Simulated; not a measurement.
# TiNCl (Pmmn): band structure

Does TiNCl (Pmmn) have a gap, and where are its band edges? A script is to give a band structure; the system is TiNCl (Pmmn).

All numbers are computed with the Python package of the program. Level of theory: DFT PBEsol, plane waves, PAW.

### Step 1. The system

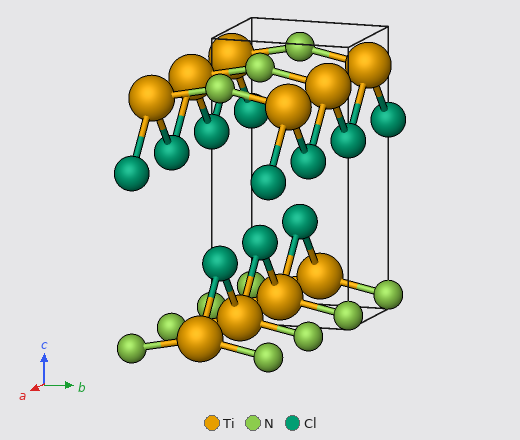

The structure that the script starts from, seen slightly off an axis (titanium amber, nitrogen green, chlorine teal). 3×1×1 cells are drawn. Atoms on cell faces are repeated.

tincl.xyz, read by the script:

```xyz
6
Lattice="3.258 0.0 0.0 0.0 3.937 0.0 0.0 0.0 7.803" Properties=species:S:1:pos:R:3 pbc="T T T"
Ti    0.00000000    1.96850000    0.78030000
Ti    1.62900000    0.00000000    7.02270000
N     1.62900000    1.96850000    7.41285000
N     0.00000000    0.00000000    0.39015000
Cl    1.62900000    1.96850000    2.57499000
Cl    0.00000000    0.00000000    5.22801000
```

### Step 2. The code

File tincl.py:

```python
"""Bands of TiNCl along a path through the zone."""

import dft as az
import numpy as np

cell = az.Crystal.from_extxyz("tincl.xyz")

# high-symmetry points in fractions of the reciprocal vectors
path = [
    ("G", (0.0, 0.0, 0.0)),
    ("X", (0.5, 0.0, 0.0)),
    ("S", (0.5, 0.5, 0.0)),
    ("Y", (0.0, 0.5, 0.0)),
    ("G", (0.0, 0.0, 0.0)),
    ("Z", (0.0, 0.0, 0.5)),
    ("U", (0.5, 0.0, 0.5)),
]
model = (
    cell.calculation()
    .kpoints(8, 6, 4)
    .functional("PBEsol")
    .occupations("Fixed")
    .band_structure([point for _, point in path], intervals=10)
    .scf(extra_bands=8)
    .density_of_states(energy_step=0.1, projected=True)
)
result = model.run()
rep = result.report

n_atoms = len(rep["lattice"]["sites"])
print("F =", round(rep["free_energy_ev"], 4), "eV for", n_atoms, "atoms")
print("E(sigma -> 0) =", round(rep["energy_sigma0_ev"], 4), "eV, TS =", round(rep["entropy_ts_ev"], 5), "eV")
print("closed by", rep["closed_by"], "after", rep["n_iterations"], "iterations")

dos = result.density_of_states()
energy = np.asarray(dos.energies_ev) - dos.fermi_ev
projected = result.projected_density_of_states()
# electrons in each projected shell, from the curves below the Fermi level
step = energy[1] - energy[0]
for index, site in enumerate(projected.sites):
    for shell in site.shells:
        curve = sum(np.sum(part.g_bin_mean_per_ev, axis=0) for part in shell.curves)
        print(f"site {index} {site.species:2s} {shell.label:3s} filled {curve[energy <= 0].sum() * step:7.3f}  at E_F {np.interp(0, energy, curve):7.3f} /eV")

bands = result.band_structure()
fermi = bands.fermi_energy_ev
print(f"zero of the bands: {fermi:.3f} eV, the Fermi level found on the SCF mesh")
levels = bands.channels[0].eigenvalues_ev - fermi
filled = round(rep["n_electrons"]) // 2
valence, conduction = levels[:, filled - 1], levels[:, filled]
print("k (fractions)              top valence  bottom conduction (eV)")
for k, lo, hi in zip(bands.kpoints_frac, valence, conduction):
    print(f"{k[0]:7.3f} {k[1]:7.3f} {k[2]:7.3f} {lo:12.3f} {hi:13.3f}")
print(f"on this path: least direct gap {np.min(conduction - valence):.3f} eV, least gap {conduction.min() - valence.max():.3f} eV")
```

### Step 3. What the engine is handed

The engine receives this input:

```yaml
crystal:
  lattice:
    - [3.258, 0.0, 0.0]
    - [0.0, 3.937, 0.0]
    - [0.0, 0.0, 7.803]
  atoms:
    - { symbol: Ti, position: [0.0, 0.5, 0.1] }
    - { symbol: Ti, position: [0.5, 0.0, 0.9] }
    - { symbol: "N", position: [0.5, 0.5, 0.95] }
    - { symbol: "N", position: [0.0, 0.0, 0.05] }
    - { symbol: Cl, position: [0.5, 0.5, 0.33] }
    - { symbol: Cl, position: [0.0, 0.0, 0.67] }
kpoints:
  mp_grid:
    grid: [8, 6, 4]
  band_path:
    path:
      - [0.0, 0.0, 0.0]
      - [0.5, 0.0, 0.0]
      - [0.5, 0.5, 0.0]
      - [0.0, 0.5, 0.0]
      - [0.0, 0.0, 0.0]
      - [0.0, 0.0, 0.5]
      - [0.5, 0.0, 0.5]
    npoints: 10
hamiltonian:
  xc: pbesol
scf:
  n_extra_bands: 8
  occupations:
    method: fixed
output:
  dos:
    de: 0.1
    projected: true
```

### Step 4. The run

Command:

```bash
$ python tincl.py
```

The program printed:

```text
DeckWarning: basis.ecutwfc = 420 eV, auto-derived from the records' recommended cutoffs: set by Ti (normal level)
F = -7836.1449 eV for 6 atoms
E(sigma -> 0) = -7836.1449 eV, TS = 0.0 eV
closed by deck_thresholds after 8 iterations
site 0 Ti 3S  filled   1.923  at E_F   0.000 /eV
site 0 Ti 4S  filled   0.492  at E_F   0.000 /eV
site 0 Ti 3P  filled   5.985  at E_F   0.000 /eV
site 0 Ti 3D  filled   2.550  at E_F   0.000 /eV
site 1 Ti 3S  filled   1.923  at E_F   0.000 /eV
site 1 Ti 4S  filled   0.492  at E_F   0.000 /eV
site 1 Ti 3P  filled   5.985  at E_F   0.000 /eV
site 1 Ti 3D  filled   2.550  at E_F   0.000 /eV
site 2 N  2S  filled   1.591  at E_F   0.000 /eV
site 2 N  2P  filled   4.106  at E_F   0.003 /eV
site 3 N  2S  filled   1.591  at E_F   0.000 /eV
site 3 N  2P  filled   4.106  at E_F   0.003 /eV
site 4 Cl 3S  filled   1.896  at E_F   0.000 /eV
site 4 Cl 3P  filled   5.364  at E_F   0.000 /eV
site 5 Cl 3S  filled   1.896  at E_F   0.000 /eV
site 5 Cl 3P  filled   5.364  at E_F   0.000 /eV
zero of the bands: 6.580 eV, the Fermi level found on the SCF mesh
k (fractions)              top valence  bottom conduction (eV)
  0.000   0.000   0.000        0.000         0.561
  0.050   0.000   0.000       -0.182         0.726
  0.100   0.000   0.000       -0.507         1.006
  0.150   0.000   0.000       -0.845         1.279
  0.200   0.000   0.000       -1.154         1.525
  0.250   0.000   0.000       -1.398         1.736
  0.300   0.000   0.000       -1.448         1.911
  0.350   0.000   0.000       -1.432         1.978
  0.400   0.000   0.000       -1.347         1.976
  0.450   0.000   0.000       -1.266         1.961
  0.500   0.000   0.000       -1.257         1.973
  0.500   0.050   0.000       -1.214         1.947
  0.500   0.100   0.000       -1.123         1.808
  0.500   0.150   0.000       -1.063         1.643
  0.500   0.200   0.000       -1.104         1.566
  0.500   0.250   0.000       -1.263         1.602
  0.500   0.300   0.000       -1.503         1.713
  0.500   0.350   0.000       -1.768         1.836
  0.500   0.400   0.000       -2.011         1.920
  0.500   0.450   0.000       -2.193         1.952
  0.500   0.500   0.000       -2.270         1.960
  0.450   0.500   0.000       -2.238         1.882
  0.400   0.500   0.000       -2.179         1.766
  0.350   0.500   0.000       -2.124         1.675
  0.300   0.500   0.000       -2.047         1.617
  0.250   0.500   0.000       -2.000         1.585
  0.200   0.500   0.000       -2.005         1.564
  0.150   0.500   0.000       -2.050         1.533
  0.100   0.500   0.000       -2.088         1.479
  0.050   0.500   0.000       -1.924         1.418
  0.000   0.500   0.000       -1.834         1.391
  0.000   0.450   0.000       -1.784         1.375
  0.000   0.400   0.000       -1.724         1.392
  0.000   0.350   0.000       -1.653         1.447
  0.000   0.300   0.000       -1.566         1.546
  0.000   0.250   0.000       -1.460         1.513
  0.000   0.200   0.000       -1.159         1.273
  0.000   0.150   0.000       -0.718         1.027
  0.000   0.100   0.000       -0.339         0.800
  0.000   0.050   0.000       -0.087         0.628
  0.000   0.000   0.000        0.000         0.561
  0.000   0.000   0.050       -0.000         0.561
  0.000   0.000   0.100       -0.000         0.561
  0.000   0.000   0.150       -0.000         0.561
  0.000   0.000   0.200       -0.000         0.561
  0.000   0.000   0.250       -0.000         0.561
  0.000   0.000   0.300       -0.000         0.561
  0.000   0.000   0.350       -0.000         0.561
  0.000   0.000   0.400       -0.000         0.561
  0.000   0.000   0.450       -0.000         0.561
  0.000   0.000   0.500       -0.000         0.561
  0.050   0.000   0.500       -0.184         0.724
  0.100   0.000   0.500       -0.516         0.997
  0.150   0.000   0.500       -0.868         1.262
  0.200   0.000   0.500       -1.202         1.498
  0.250   0.000   0.500       -1.429         1.703
  0.300   0.000   0.500       -1.462         1.878
  0.350   0.000   0.500       -1.395         1.915
  0.400   0.000   0.500       -1.324         1.868
  0.450   0.000   0.500       -1.288         1.878
  0.500   0.000   0.500       -1.285         1.932
on this path: least direct gap 0.561 eV, least gap 0.561 eV
```

(Warnings from the package without file and line.)

Run time: 4.4 s. Hardware: 1 thread of AMD EPYC 9R45 (Zen 5), shared host; peak memory 0.51 GiB.

### Step 5. Size and end state of the run

From the engine's report, whether the script printed it or not:

```csv
item,value
SCF cycles in all,8
k-points solved,60
plane waves,1977
bands,32
valence electrons,48
free energy (eV),-7836.14485
Fermi level (eV),6.580
"lowest empty less highest filled level on the mesh, by band count (eV)",0.561
```

### Step 6. Band structure

The run's results hold a band table, bands.tsv.

bands.tsv at the labelled points (eV, zero at the valence-band top; the bands nearest the gap):

| point | band 21 | band 22 | band 23 | band 24 | band 25 | band 26 | band 27 | band 28 |
| --- | --- | --- | --- | --- | --- | --- | --- | --- |
| Γ | -2.05 | -1.77 | -0.88 | 0.00 | 0.56 | 1.66 | 2.15 | 2.16 |
| X | -1.83 | -1.83 | -1.26 | -1.26 | 1.97 | 1.97 | 2.06 | 2.06 |
| S | -2.40 | -2.40 | -2.27 | -2.27 | 1.96 | 1.96 | 2.14 | 2.14 |
| Y | -2.19 | -2.19 | -1.83 | -1.83 | 1.39 | 1.39 | 2.26 | 2.26 |
| Γ | -2.05 | -1.77 | -0.88 | 0.00 | 0.56 | 1.66 | 2.15 | 2.16 |
| Z | -2.28 | -1.89 | -0.99 | 0.00 | 0.56 | 1.65 | 2.05 | 2.15 |
| U | -1.83 | -1.83 | -1.28 | -1.28 | 1.93 | 1.93 | 2.05 | 2.05 |

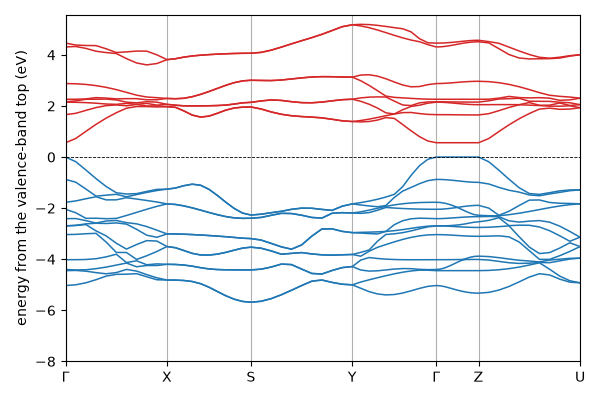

Bands along the path; filled bands blue, empty bands red. Deeper bands lie below the window drawn.

### Step 7. Density of states

From dos.tsv among the run's results, states per cell in windows of 2 eV from the Fermi level (on a coarse mesh the curve is spiky, and it ends where the bands solved end):

```csv
from,to,states
-10,-8,0.00
-8,-6,0.00
-6,-4,7.39
-4,-2,11.62
-2,0,4.99
0,2,4.42
2,4,7.94
4,6,3.64
```

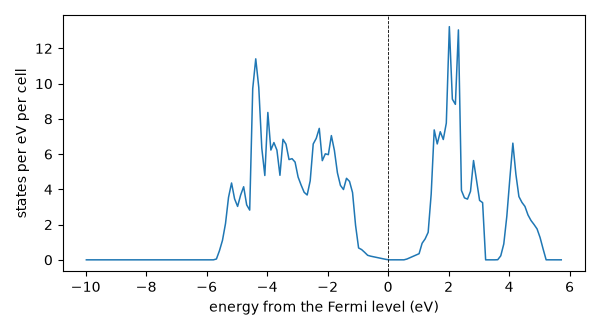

Density of states.

### Step 8. What came out

| quantity | value |
| --- | --- |
| free energy | -7836.1449 eV (-1306.0241 eV/atom) |
| gap on the path | 0.56 eV, direct |
| valence top / conduction bottom | at Γ / at Γ |

In words: Along this path the gap is 0.56 eV and direct, from the valence top at Γ to the conduction bottom at Γ. Semilocal functionals usually give gaps below the measured ones. Reading the output:
- Spin is left out of this run.
- Projections exist only for the shells that the potentials hold, and samples at single energies can miss narrow peaks.
- The crystal has a gap of about 0.56 eV on the mesh; bins of finite width blur the band edges.
- Levels are Kohn-Sham eigenvalues on this mesh.
- The computed bands are complete only to about 3.8 eV above the Fermi level; beyond that the density of states is undercounted.
